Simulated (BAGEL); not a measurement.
# B3LYP/def2-TZVPPD (density fitting with cc-pvqz-jkfit) run of HNO (nitroxyl)

Aim: the energy change on altering one bond length of HNO (nitroxyl) at B3LYP/def2-TZVPPD (density fitting with cc-pvqz-jkfit), from 2 runs. 

The results are computed with BAGEL 1.2.2.

**What was measured.**

NIST CCCBDB quotes, for the gas: dipole moment 1.67 D.

The runs below are set against these values where they give the same quantity.

## Step 1: The molecule

HNO: 3 atoms, total charge 0, spin state singlet. SMILES: `N=O`. The coordinates come from a PBE0-D4/def2-TZVP relaxation.

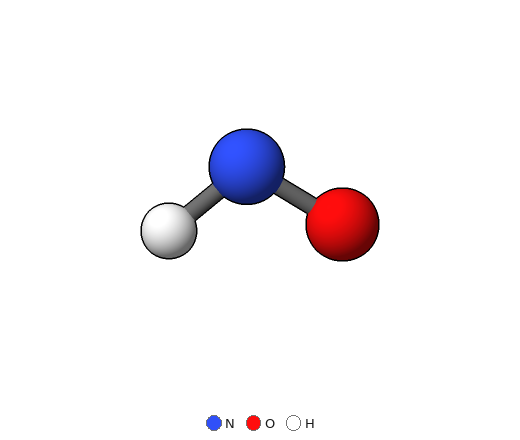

Viewed from a chosen angle; nitrogen blue, oxygen red, hydrogen white.

## Step 2: The energy at B3LYP/def2-TZVPPD (density fitting with cc-pvqz-jkfit)

input.json

```json
{ "bagel" : [

{
  "title" : "molecule",
  "basis" : "def2-tzvppd.json",
  "df_basis" : "cc-pvqz-jkfit",
  "angstrom" : true,
  "geometry" : [
    { "atom" : "N", "xyz" : [   -0.283700,    0.312790,   -0.117160 ] },
    { "atom" : "O", "xyz" : [    0.755300,    0.397200,    0.456500 ] },
    { "atom" : "H", "xyz" : [   -0.471600,   -0.709980,   -0.339350 ] }
  ]
},
{
  "title" : "ks",
  "xc_func" : "b3lyp"
},
{
  "title" : "print",
  "file" : "orbitals.molden",
  "orbitals" : true
}

]}
```

The basis set def2-TZVPPD is read from a file made from the Basis Set Exchange's data (not shown).

On the command line:

```
$ BAGEL_NUM_THREADS=1 BAGEL input.json > input.out
```

The log of the run:

```text
* using 1 threads per process

  ===============================================================
  ===============================================================

  *** Geometry ***

  { "atom" : "N", "xyz" : [     -0.536115,      0.591087,     -0.221400 ] },
  { "atom" : "O", "xyz" : [      1.427310,      0.750599,      0.862660 ] },
  { "atom" : "H", "xyz" : [     -0.891195,     -1.341668,     -0.641279 ] },

  Number of auxiliary basis functions:      263

  Since a DF basis is specified, we compute 2- and 3-index integrals:
    o Being stored without compression. Storage requirement is 0.019 GB

  Number of basis functions:       94
  Number of electrons      :       16

    * METHOD: MOLECULE                             0.08

  *** Kohn-Sham DFT ***

    * Removing 3608 points whose weight is below 1.00e-10
    * Grid points: 41110

  === Nuclear Repulsion ===
    30.6971917102

       - DIIS with orbital gradients will be used.

  === KS iteration (b3lyp / def2-tzvppd.json) ===
      0       -111.83810613          0.17895784           0.11
      1       -110.17716303          0.16986561           0.09
      2       -116.45402460          0.19998701           0.08
      3       -129.24384162          0.06823565           0.09
      4       -129.93205791          0.04983023           0.09
      5       -130.44975004          0.02002486           0.09
      6       -130.51043410          0.01025384           0.09
      7       -130.53162002          0.00137517           0.08
      8       -130.53203095          0.00016088           0.08
      9       -130.53203532          0.00003670           0.09
     10       -130.53203558          0.00000618           0.08
     11       -130.53203559          0.00000099           0.08
     12       -130.53203559          0.00000021           0.08
     13       -130.53203559          0.00000009           0.08
     14       -130.53203559          0.00000004           0.08
     15       -130.53203559          0.00000000           0.08
    * SCF iteration converged.

    * Permanent dipole moment:
           (    0.239305,     0.558300,     0.195478) a.u.

    * METHOD: KS                                   1.57

    * METHOD: PRINT                                0.02

  ===============================================================
```

It took 1.8 s on 1 thread of Arm Neoverse V1, shared host; peak memory 0.21 GiB.

## Step 3: The distorted shape

dft.json

```json
{ "bagel": [

{
  "title": "molecule",
  "basis": "def2-tzvppd.json",
  "df_basis": "cc-pvqz-jkfit",
  "angstrom": true,
  "geometry": [
    { "atom": "N", "xyz": [      -0.227324,       0.619652,      -0.050496 ] },
    { "atom": "O", "xyz": [       0.811676,       0.704062,       0.523164 ] },
    { "atom": "H", "xyz": [      -0.471600,      -0.709980,      -0.339350 ] }
  ]
},

{ "title": "ks", "xc_func": "b3lyp" },

{ "title": "print", "file": "orbitals.molden", "orbitals": true }

]}
```

The basis set def2-TZVPPD is read from a file made from the Basis Set Exchange's data (not shown).

On the command line:

```
$ BAGEL_NUM_THREADS=1 BAGEL dft.json > dft.out
```

The log of the run:

```text
* using 1 threads per process

  ===============================================================
  ===============================================================

  *** Geometry ***

  { "atom" : "N", "xyz" : [     -0.429580,      1.170973,     -0.095424 ] },
  { "atom" : "O", "xyz" : [      1.533845,      1.330484,      0.988637 ] },
  { "atom" : "H", "xyz" : [     -0.891195,     -1.341668,     -0.641279 ] },

  Number of auxiliary basis functions:      263

  Since a DF basis is specified, we compute 2- and 3-index integrals:
    o Being stored without compression. Storage requirement is 0.019 GB

  Number of basis functions:       94
  Number of electrons      :       16

    * METHOD: MOLECULE                             0.08

  *** Kohn-Sham DFT ***

    * Removing 3268 points whose weight is below 1.00e-10
    * Grid points: 41450

  === Nuclear Repulsion ===
    29.6057117675

       - DIIS with orbital gradients will be used.

  === KS iteration (b3lyp / def2-tzvppd.json) ===
      0       -111.82483638          0.17384404           0.11
      1       -108.76368357          0.15317510           0.09
      2       -116.75549270          0.18256046           0.08
      3       -128.73013528          0.06883815           0.08
      4       -129.77422273          0.05307873           0.08
      5       -130.40572511          0.02061762           0.08
      6       -130.40011325          0.02202712           0.08
      7       -130.49849149          0.00559293           0.08
      8       -130.50586230          0.00100336           0.08
      9       -130.50612907          0.00011586           0.08
     10       -130.50613201          0.00002254           0.08
     11       -130.50613217          0.00000460           0.08
     12       -130.50613218          0.00000101           0.08
     13       -130.50613218          0.00000049           0.08
     14       -130.50613218          0.00000011           0.08
     15       -130.50613218          0.00000009           0.08
     16       -130.50613218          0.00000004           0.08
     17       -130.50613218          0.00000001           0.08
    * SCF iteration converged.

    * Permanent dipole moment:
           (    0.096718,     0.263333,     0.083435) a.u.

    * METHOD: KS                                   1.71

    * METHOD: PRINT                                0.02

  ===============================================================
```

It took 1.9 s on 1 thread of Arm Neoverse V1, shared host; peak memory 0.21 GiB.

## Step 4: Results

Level: B3LYP/def2-TZVPPD (density fitting with cc-pvqz-jkfit).

| quantity | value |
| --- | --- |
| first shape: total energy | -130.53204 Eh |
| first shape: dipole moment | 1.62 D |
| first shape: HOMO energy | -6.93 eV |
| first shape: LUMO energy | -3.20 eV |
| first shape: HOMO–LUMO gap | 3.73 eV |
| distorted shape: total energy | -130.50613 Eh |
| distorted shape: dipole moment | 0.74 D |
| distorted shape: HOMO energy | -7.09 eV |
| distorted shape: LUMO energy | -3.42 eV |
| distorted shape: HOMO–LUMO gap | 3.67 eV |
| energy change with the N1–H3 bond stretched from 1.063 to 1.382 Å | 0.705 eV |

**Reading.** With the N1–H3 bond stretched from 1.063 to 1.382 Å the energy rises by 0.70 eV (16.3 kcal/mol). The first shape isn't relaxed at this level, so the change isn't measured from a minimum. Experiment gives 1.67 D for the dipole moment (NIST CCCBDB), so the computed value is 0.05 D (2.9 %) too low.
